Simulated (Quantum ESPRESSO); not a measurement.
# How the atoms of Be₂C vibrate

Be₂C, cubic, space group Fm3̄m (No. 225); a = 4.325 Å. The arrows show how the atoms move in two of the vibrations at the zone centre; half a period later all arrows turn round. Modes computed with PBE in Quantum ESPRESSO (a plane-wave cutoff of 1034 eV and 12 × 12 × 12 k-points), at the computed lattice constants.

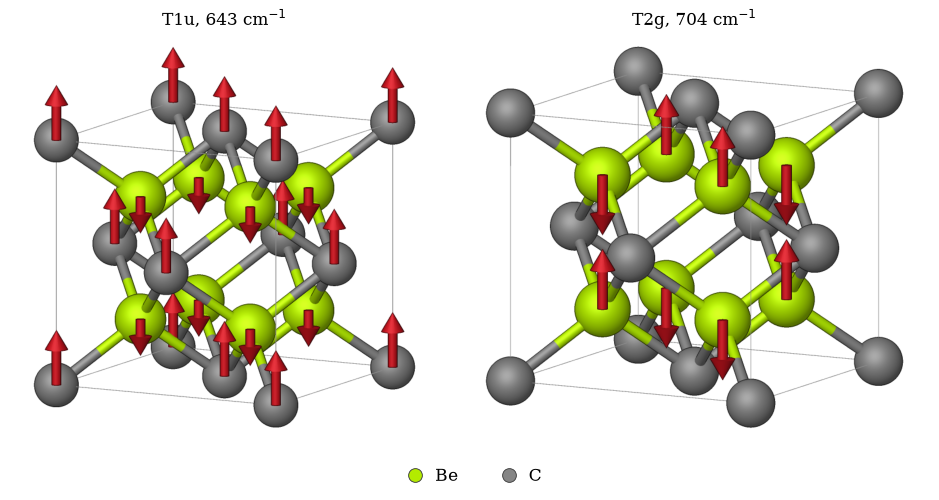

- The T1u mode at 643 cm⁻¹ is threefold, so the motion can also point elsewhere; in it C has 60 % of the kinetic energy. It absorbs infrared light.
- The T2g mode at 704 cm⁻¹ is threefold, so the motion can also point elsewhere; in it the C atom stays at rest and the Be atoms move. It absorbs no infrared light.
- The electric field that a polar vibration sets up near the zone centre splits off a longitudinal mode at a higher frequency, which isn't drawn here.

Measured cost of this study's runs, whether or not they are used above (PBE, Be2C, 3 atoms, k-mesh 12×12×12, cutoff 76 Ry), on shared hosts:

| program | run | hardware | wall time |
| --- | --- | --- | --- |
| Quantum ESPRESSO's pw.x | SCF | 4 MPI ranks of Arm Neoverse V2 | 5.6 s |
| Quantum ESPRESSO's ph.x | phonons by linear response | 4 MPI ranks of Arm Neoverse V2 | 95 s |
| Quantum ESPRESSO's dynmat.x | zone-centre modes, IR and Raman | 1 thread of Arm Neoverse V2 | 0.45 s |

Each time is that of one step. Some steps read the files of earlier runs, which need not all be listed here.

[This study's Quantum ESPRESSO runs used version 7.5.]
